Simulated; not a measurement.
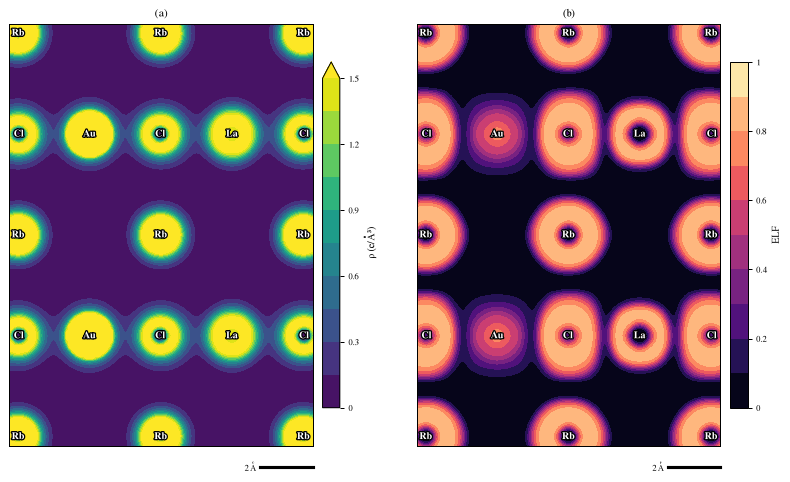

Rb2LaAuCl6. (a) valence electron density; (b) ELF on the (110) plane of the conventional cell.

Space group Fm-3m; a structure from a database of computed crystals, not necessarily the ambient phase.

Theory: DFT PBEsol, plane waves, PAW.

The density is the valence pseudo-density of a PAW calculation; it isn't the true density close to the nuclei.

```yaml
crystal:
  lattice:
    - [10.92738, 0.00000, 0.00000]
    - [0.00000, 10.92738, 0.00000]
    - [0.00000, 0.00000, 10.92738]
  atoms:
    - { symbol: Rb, position: [0.75000, 0.25000, 0.25000] }
    - { symbol: Rb, position: [0.25000, 0.75000, 0.25000] }
    - { symbol: Rb, position: [0.25000, 0.25000, 0.75000] }
    - { symbol: Rb, position: [0.75000, 0.75000, 0.75000] }
    - { symbol: Rb, position: [0.25000, 0.25000, 0.25000] }
    - { symbol: Rb, position: [0.75000, 0.75000, 0.25000] }
    - { symbol: Rb, position: [0.75000, 0.25000, 0.75000] }
    - { symbol: Rb, position: [0.25000, 0.75000, 0.75000] }
    - { symbol: La, position: [0.00000, 0.00000, 0.00000] }
    - { symbol: La, position: [0.50000, 0.50000, 0.00000] }
    - { symbol: La, position: [0.50000, 0.00000, 0.50000] }
    - { symbol: La, position: [0.00000, 0.50000, 0.50000] }
    - { symbol: Au, position: [0.50000, 0.00000, 0.00000] }
    - { symbol: Au, position: [0.00000, 0.50000, 0.00000] }
    - { symbol: Au, position: [0.00000, 0.00000, 0.50000] }
    - { symbol: Au, position: [0.50000, 0.50000, 0.50000] }
    - { symbol: Cl, position: [0.25214, 0.00000, 0.00000] }
    - { symbol: Cl, position: [0.75214, 0.50000, 0.00000] }
    - { symbol: Cl, position: [0.75214, 0.00000, 0.50000] }
    - { symbol: Cl, position: [0.25214, 0.50000, 0.50000] }
    - { symbol: Cl, position: [0.00000, 0.00000, 0.25214] }
    - { symbol: Cl, position: [0.50000, 0.50000, 0.25214] }
    - { symbol: Cl, position: [0.50000, 0.00000, 0.75214] }
    - { symbol: Cl, position: [0.00000, 0.50000, 0.75214] }
    - { symbol: Cl, position: [0.74786, 0.00000, 0.00000] }
    - { symbol: Cl, position: [0.24786, 0.50000, 0.00000] }
    - { symbol: Cl, position: [0.24786, 0.00000, 0.50000] }
    - { symbol: Cl, position: [0.74786, 0.50000, 0.50000] }
    - { symbol: Cl, position: [0.00000, 0.25214, 0.00000] }
    - { symbol: Cl, position: [0.50000, 0.75214, 0.00000] }
    - { symbol: Cl, position: [0.50000, 0.25214, 0.50000] }
    - { symbol: Cl, position: [0.00000, 0.75214, 0.50000] }
    - { symbol: Cl, position: [0.50000, 0.24786, 0.00000] }
    - { symbol: Cl, position: [0.00000, 0.74786, 0.00000] }
    - { symbol: Cl, position: [0.00000, 0.24786, 0.50000] }
    - { symbol: Cl, position: [0.50000, 0.74786, 0.50000] }
    - { symbol: Cl, position: [0.50000, 0.00000, 0.24786] }
    - { symbol: Cl, position: [0.00000, 0.50000, 0.24786] }
    - { symbol: Cl, position: [0.00000, 0.00000, 0.74786] }
    - { symbol: Cl, position: [0.50000, 0.50000, 0.74786] }
```

Interpret the plot.

The section cuts through Rb, La, Au and Cl sites. Au–Cl (2.71 Å): the density is about 0.3 e/Å³ at the midpoint; the ELF peaks at about 0.85 in the valence shell of Cl, 0.7 Å from its nucleus, and drops to about 0.15 between the two atoms. La–Cl (2.76 Å): ρ at the midpoint is about 0.33 e/Å³; the ELF peaks at about 0.85 in the valence shell of Cl, 0.8 Å from its nucleus, and drops to about 0.20 between the two atoms (a largely ionic contact). Rb–Cl (3.86 Å): ρ at the midpoint is about 0.03 e/Å³; the ELF is about 0 at the midpoint (a largely ionic contact). Between the atoms the lowest density in this plane is 0.005 e/Å³. The features right at Rb, La and Au lie inside the PAW spheres, where the map follows smoothed inner orbitals and isn't to be read closely.

Metal or insulator at this level of theory?

It is gapped, with a Kohn–Sham gap of 2.1 eV on the k-point mesh, an upper bound to the gap of this method.

Run time: the run behind this (10 atoms in its input) took 9.3 s (wall time) on one thread (processor not recorded). The program was a development build.
